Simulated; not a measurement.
## ZnNi (Pm-3m): phonons along a line and the smearing

Wanted: frequencies of ZnNi (Pm-3m) solved wavevector by wavevector at several smearings. The first relaxation steps of the session are not shown, so no cell shown is the starting entry, unless a step says so.

Main program and level: unnamed code; DFT PBEsol, scalar-relativistic, plane waves, PAW.

### 1. The cell after earlier relaxation steps

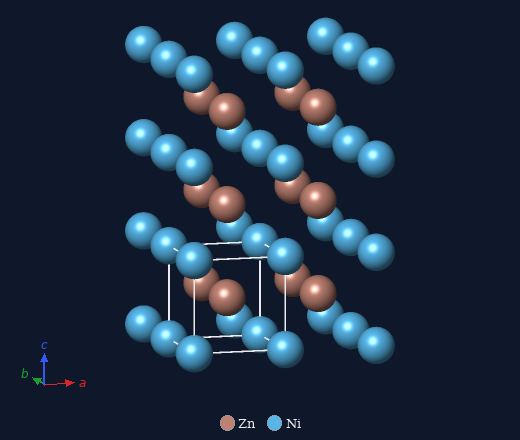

The cell as given, slightly off an axis (zinc pink, nickel blue). 2×2×3 cells are drawn. Some periodic images of atoms are drawn too.

### 2. Relaxation

Lattice constant and positions set the bands and the force constants, so the cell is relaxed first. Earlier relaxation steps are not shown.

input.yaml reads:

```yaml
crystal:
  lattice:
    - [2.8416443473, 0.0, 0.0]
    - [0.0, 2.8416443473, 0.0]
    - [0.0, 0.0, 2.8416443473]
  atoms:
    - { symbol: Zn, position: [0.5, 0.5, 0.5] }
    - { symbol: Ni, position: [0.0, 0.0, 0.0] }
kpoints:
  mp_grid: { grid: [10, 10, 10] }
hamiltonian:
  xc: pbesol
scf:
  occupations: { method: gaussian, width: 0.1 }
output:
  forces: true
  stress: true
  eigenvalues: true
  write_density: true
  write_potential: true
  elf: true
  volumetric_format: npy
relax:
  adjacent_minimum: "off"
  f_tol: 0.005
  max_steps: 80
  cell: { stress_tol: 0.05 }
```

Command:

```
$ dft run input.yaml --threads 4 --pin off --max-ram 8192MiB --backend cpu --events-out ev --progress --plain --runs-dir out
```

Numbers of over 12 decimals in the logs are rounded to 6 here.

The log of the run:

```text
[the first part of the log is left out]
  E_xc         = -222.181993
  E_vxc        = -164.452420  (∫ρ·V_xc dr)
  E_paw        = -3385.805006  (= ΣΔE_a)
  E_vpaw       = -920.198966  (= ΣTr[D̂ρ^β])
  E_aug_tail   = -0.000046  (compensation charges beyond the density's cutoff)
  E_ewald      = -4242.466491
  E_core_change = 0.994644  (= ΣΔE_core)
  E_smearing   = -0.004950  (= −TS)
  E_closure    = -0.000000  (closes the sum)
  Σ components = -9086.406938   (vs F -9086.406938, Δ=0.00e0)
--- Forces (eV/Å), atoms counted from 1 ---
  atom   1  Zn     0.00000000    -0.00000000     0.00000000
  atom   2  Ni     0.00000000    -0.00000000     0.00000000
  max |Σ_I F_I| component: 7.56e-30 eV/Å
--- Stress (GPa, compression-positive) ---
       -0.036811       0.000000       0.000000
        0.000000      -0.036811       0.000000
       -0.000000       0.000000      -0.036811
  P = ⅓ Tr σ = -0.0368 GPa (-0.368 kbar)
--- Band table (eV; the first three rows and the last of 56) ---
  k-point 0: bands = ["-86.8041", "-47.3534", "-47.3534", "-47.3534", "5.3599", "8.1610", "8.1610", "9.0491", "9.0491", "9.0491", "13.5874", "13.5874", "14.9211", "14.9211", "14.9211", "23.2227", "23.2227", "23.2227", "28.8196"]
  k-point 1: bands = ["-86.8040", "-47.3560", "-47.3532", "-47.3532", "5.5559", "8.1880", "8.2087", "9.0297", "9.0297", "9.0588", "13.5725", "13.5979", "14.8242", "14.8242", "14.9117", "21.7450", "23.5522", "23.5522", "28.8950"]
  k-point 2: bands = ["-86.8035", "-47.3629", "-47.3527", "-47.3527", "6.1282", "8.2600", "8.3450", "8.9790", "8.9790", "9.0841", "13.5324", "13.5705", "14.5897", "14.5897", "14.8871", "19.2498", "24.4813", "24.4813", "29.1249"]
  k-point 55: bands = ["-86.7988", "-47.3756", "-47.3756", "-47.3756", "8.3353", "8.3353", "8.3353", "9.4253", "9.4253", "12.4414", "12.4414", "12.4414", "15.2682", "15.2682", "20.9470", "21.3779", "21.3779", "21.3779", "22.0026"]
--- Relaxed structure (2 steps of the walk, 2 accepted, 1 SCFs on fresh bases) ---
  F+E_penalty+E_count = -9086.40693789 eV   max|allowed force component| = 3.583e-30 eV/Å   (the final SCF, on the basis selected at the relaxed cell)
  cell:  # Å, volume = 22.9405 Å³
    - [2.841414, 0, 0.0]
    - [0, 2.841414, 0.0]
    - [0.0, 0.0, 2.841414]
  atoms:
    - { symbol: Zn, position: [0.5, 0.5, 0.5] }
    - { symbol: Ni, position: [0.0, 0.0, 0] }
```

Wall time 1.4 s (4 threads of Arm Neoverse V2, shared host); peak memory 0.36 GiB; 4.5 s of CPU time.

This run has no spin polarisation, although Ni can carry a moment.

Little changed from the start: no atom moved by 0.005 Å and no cell edge by 0.1 %.

Numbers from this step:

```
pressure          : -0.03681 GPa
volume per atom   : 11.47 Å³
metallic on mesh  : yes
gap on the k-mesh : 0 eV
```

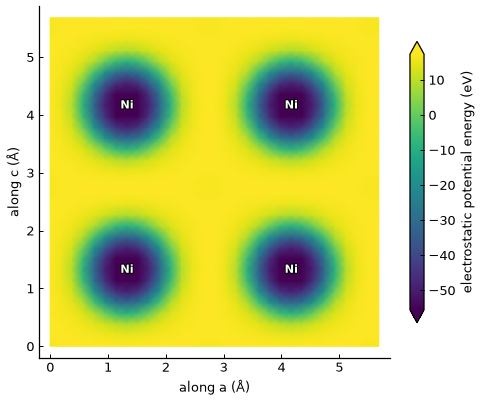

Electrostatic potential energy in the ac plane at fractional y = 0.000, with atoms of Ni within 0.2 Å of it. With pseudopotentials it is smooth inside the atoms' cores, unlike the true potential. The map starts off the cell's origin, so that atoms lie inside it.

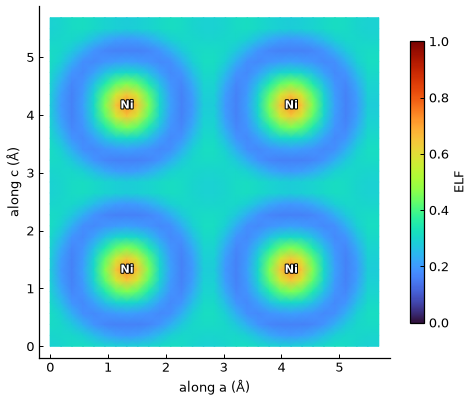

ELF in the ac plane at fractional y = 0.000, with atoms of Ni within 0.2 Å of it. It is the smooth field of the valence electrons, not physical close to the nuclei. The map starts off the cell's origin, so that atoms lie inside it.

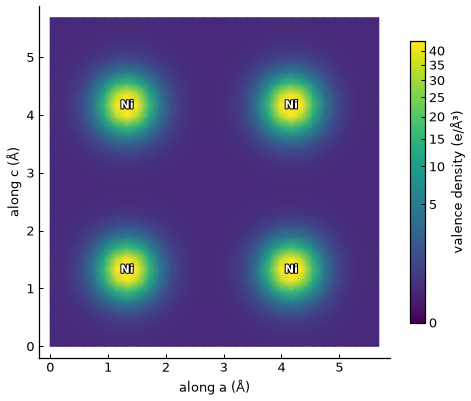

Valence density in the ac plane at fractional y = 0.000, with atoms of Ni within 0.2 Å of it. It is the smooth field of the valence electrons, not physical close to the nuclei. The map starts off the cell's origin, so that atoms lie inside it. The colour scale is stretched toward low values.

The largest force is now zero by symmetry and the largest stress component 0.037 GPa, small enough for phonons.

### 3. Phonons along a line: Fermi–Dirac smearing of 0.1 eV

Each wavevector is solved by itself, so no interpolation smooths a dip of the branch.

input.yaml reads:

```yaml
crystal:
  lattice:
    - [2.8414137075, 0.0, 0.0]
    - [0.0, 2.8414137075, 0.0]
    - [0.0, 0.0, 2.8414137075]
  atoms:
    - { symbol: Zn, position: [0.5, 0.5, 0.5] }
    - { symbol: Ni, position: [0.0, 0.0, 0.0] }
kpoints:
  mp_grid: { grid: [20, 20, 20] }
hamiltonian:
  xc: pbesol
scf:
  occupations: { method: fermi_dirac, width: 0.1 }
output:
  eigenvalues: true
phonons:
  method: dfpt
  qpoints: [[0, 0, 0], [0.0, 0.25, 0.0], [0.0, 0.5, 0.0]]
```

The log of the run:

```text
[...]
Crystal: 2 atoms, lattice volume = 22.941 Å³
Basis set: ecut = 420 eV, 461 PW (Γ), exchange–correlation on 40×40×40 points (8 copies of the dense FFT grid, shifted against one another)
Bands: 19, of which v1, the nominal top of the filled ones, is band 15 counted from 1 (14 counted from 0)
Symmetry: 48 space group operations
k-points: 286 of 8000
[...]
SCF iter   1: F=—  HF=-9086.429169 eV  |F-HF|=—  |Δ(HF+E_count)|=         —  Δρ=2.72e-2  dr2=1.08e-1  ethr=1.77e-3  ⟨swp⟩=5.2  Hψ=23863  notcnv=0
[...]
SCF iter   9: F=-9086.414985 eV  HF=-9086.414985 eV  |F-HF|=0.00e0  |Δ(HF+E_count)|=  1.82e-12  Δρ=1.24e-8  dr2=1.27e-14  ethr=1.00e-12  ⟨swp⟩=5.0  Hψ=22507  notcnv=0
SCF 1 converged in 9 iterations: F = -9086.414985 eV  dr2 = 1.27e-14
[...]
NSCF: frozen V_eff on 286 k-points
WARN: eigensolver did not converge (k=65): 1 band(s) unlocked after 20 sweeps at ethr=1.18e-12 eV (storage-precision floor; scheduled 1.00e-12 eV) (lowest unlocked band 18, counted from 0; max residual 8.69e-6 eV among the unlocked bands, 8.69e-6 eV over every band; other slots of this pass that fall short are told together in one closing line; warning suppressed until the next SCF loop or pass starts)
WARN: eigensolver did not converge in 3 slots of this pass, the one above among them; of largest residual over every band (k=167): 1 band(s) unlocked (lowest unlocked band 18, counted from 0; max residual 1.14e-4 eV among the unlocked bands, 1.14e-4 eV over every band); of lowest unlocked band (k=65): band 18
[...]
DFPT response loops at q = (0, 0, 0) (fractional): preconditioner auto → Kerker (q_TF=auto, 2.853 Å⁻¹) (partly filled bands, converged f_vac=0.000); β = 1.00, the filter's whole step (`scf.mixing.beta` (0.50) is not read by the response loops under this deck's `scf.mixing.preconditioner`; to damp them name `kerker` or `kerker_dos`, under which they read `scf.mixing.beta`, and type it under 1.00, their step now; both keys bind the ground state too); Broyden in place of MSR1
[...]
SCF converged after 9 iterations
Free energy (F): -9086.414985 eV
[...]
Internal energy: -9086.379954 eV  (E = F + TS)
E sigma→0 (E₀):  -9086.397470 eV
Entropy (-TS):   -0.035031 eV (-17.516 meV/atom)
Fermi energy:    15.878797 eV
[...]
--- Band table (eV; the first three rows and the last of 286) ---
  k-point 0: bands = [... 11 lower, 13.5839, 14.9154, 14.9154, 14.9154, 23.2225, 23.2225, 23.2225, 28.8190]
  k-point 1: bands = [... 11 lower, 13.5873, 14.8901, 14.8901, 14.9130, 22.7793, 23.3060, 23.3060, 28.8377]
  k-point 2: bands = [... 11 lower, 13.5945, 14.8186, 14.8186, 14.9061, 21.7446, 23.5520, 23.5520, 28.8944]
  k-point 285: bands = [... 11 lower, 12.4379, 15.2639, 15.2639, 20.9477, 21.3771, 21.3771, 21.3771, 22.0008]
--- Phonons (Γ-DFPT): 2 representative perturbations + reference (Σ response iterations 6) ---
  ASR residual: 7.104e-4 → 0.000e0 eV/Å²; symmetrization residual: 1.286e-6 eV/Å²
  ASR residual per site (eV/Å²): 2.28e-5 7.10e-4
  Γ frequencies (cm⁻¹): 0.00 0.00 0.00 251.81 251.81 251.81
  non-analytic LO–TO correction: not included (Born effective charges unavailable; polar crystals: no LO–TO splitting at Γ)
--- Phonons (arbitrary-q DFPT): 3 explicit q-points ---
  q = [0, 0, 0] (of the zone-centre solve; hermiticity 3.57e-7, symmetrization 1.91e-12): -0.00 -0.00 0.00 251.81 251.81 251.81
  q = [0, 0.25, 0] (4 solved perturbations in 7480 linear systems a pass and spin channel, the states on 2420 of 8000 k-point pairs; hermiticity 8.32e-7, symmetrization 9.77e-13): 103.93 103.93 124.41 234.21 234.21 242.14
[...]
sum rule: each row above includes the acoustic sum rule's correction from the zone centre's row sums; it moved no ω² by more than (1.81 cm⁻¹)²
```

It took 2.1 min on 4 threads; peak memory 3.1 GiB; 8.1 min of CPU time.

Reading the cycles: dr2 is the Hartree energy of the density residual (eV), the measure of convergence; HF is the Harris–Foulkes estimate of the energy, which meets the free energy F at convergence.

Each wavevector solved by linear response. Table of frequency by |q| along the line:

```
|q| along the line (Å⁻¹)  mode 1 = mode 2 (cm⁻¹)  mode 3 (cm⁻¹)  mode 4 (cm⁻¹)  mode 5 (cm⁻¹)  mode 6 (cm⁻¹)
                   0.000                       0              0            252            252            252
                   0.553                     104            124            234            234            242
                   1.106                     179            190            190            203            217
```

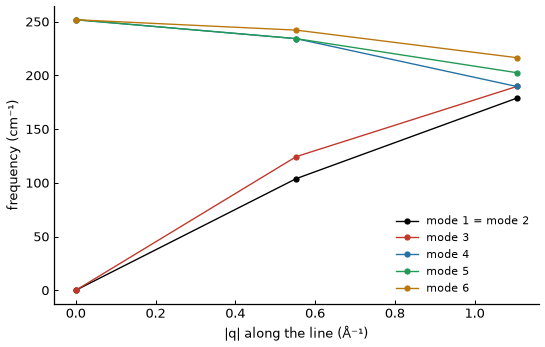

Frequency, plotted against |q| along the line.

### 4. Phonons along a line: Fermi–Dirac smearing of 0.25 eV

Each wavevector is solved by itself, so no interpolation smooths a dip of the branch.

Edit input.yaml of step 3 so:

```diff
@@ -13,3 +13,3 @@
 scf:
-  occupations: { method: fermi_dirac, width: 0.1 }
+  occupations: { method: fermi_dirac, width: 0.25 }
 output:
```

Wider smearing eases the sum over k-points of a metal but moves the result away from its zero-temperature value.

The log of the run:

```text
band count auto-derived: 20 (N_el = 30.0; filled up to band 15; 19 by the electrons, moments and atoms)
[...]
Crystal: 2 atoms, lattice volume = 22.941 Å³
Basis set: ecut = 420 eV, 461 PW (Γ), exchange–correlation on 40×40×40 points (8 copies of the dense FFT grid, shifted against one another)
Bands: 20, of which v1, the nominal top of the filled ones, is band 15 counted from 1 (14 counted from 0)
Symmetry: 48 space group operations
k-points: 286 of 8000
[...]
SCF iter   1: F=—  HF=-9086.519929 eV  |F-HF|=—  |Δ(HF+E_count)|=         —  Δρ=3.06e-2  dr2=1.40e-1  ethr=1.77e-3  ⟨swp⟩=4.9  Hψ=24149  notcnv=0
[...]
SCF iter   9: F=-9086.501796 eV  HF=-9086.501796 eV  |F-HF|=0.00e0  |Δ(HF+E_count)|=  1.09e-11  Δρ=1.06e-8  dr2=7.87e-15  ethr=1.00e-12  ⟨swp⟩=5.1  Hψ=24290  notcnv=0
SCF 1 converged in 9 iterations: F = -9086.501796 eV  dr2 = 7.87e-15
[...]
SCF converged after 9 iterations
Free energy (F): -9086.501796 eV
[...]
Internal energy: -9086.286121 eV  (E = F + TS)
E sigma→0 (E₀):  -9086.393959 eV
Entropy (-TS):   -0.215674 eV (-107.837 meV/atom)
Fermi energy:    15.879523 eV
[...]
--- Band table (eV; the first three rows and the last of 286) ---
  k-point 0: bands = [... 11 lower, 13.5602, 14.8842, 14.8842, 14.8842, 23.2224, 23.2224, 23.2224, 28.8149, ... 1 higher]
  k-point 1: bands = [... 11 lower, 13.5637, 14.8590, 14.8590, 14.8818, 22.7787, 23.3058, 23.3058, 28.8337, ... 1 higher]
  k-point 2: bands = [... 11 lower, 13.5711, 14.7878, 14.7878, 14.8748, 21.7429, 23.5515, 23.5515, 28.8905, ... 1 higher]
  k-point 285: bands = [... 11 lower, 12.4182, 15.2334, 15.2334, 20.9540, 21.3743, 21.3743, 21.3743, 21.9911, ... 1 higher]
[...]
ASR residual: 4.720e-4 → 0.000e0 eV/Å²; symmetrization residual: 2.317e-6 eV/Å²
  ASR residual per site (eV/Å²): 1.90e-5 4.72e-4
  Γ frequencies (cm⁻¹): 0.00 0.00 0.00 252.33 252.33 252.33
[...]
--- Phonons (arbitrary-q DFPT): 3 explicit q-points ---
[...]
```

Run time: 2.2 min. Hardware: 4 threads; peak memory 3.2 GiB; 8.5 min of CPU time.

Each wavevector solved by linear response. Table of frequency by |q| along the line:

```
|q| along the line (Å⁻¹)  mode 1 = mode 2 (cm⁻¹)  mode 3 (cm⁻¹)  mode 4 (cm⁻¹)  mode 5 (cm⁻¹)  mode 6 (cm⁻¹)
                   0.000                       0              0            252            252            252
                   0.553                     104            124            235            235            242
                   1.106                     179            190            190            201            216
```

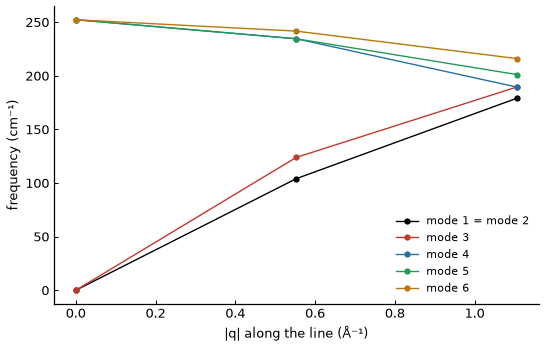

Frequency against |q| along the line.

Against step 3 (now smearing width 0.25 eV), the free energy moves by -43.4 meV an atom.

(Continued in part 2 of 2.)

[Logs are printed without paths, hosts, clocks, repeated set-up lines and the standing remarks that a program may print on its own settings, such as how far it seeks lower states.]

[Hosts, paths, dates, database ids (printed as entryN), source tags and the programs' standing remarks are cut or masked in the printed files.]
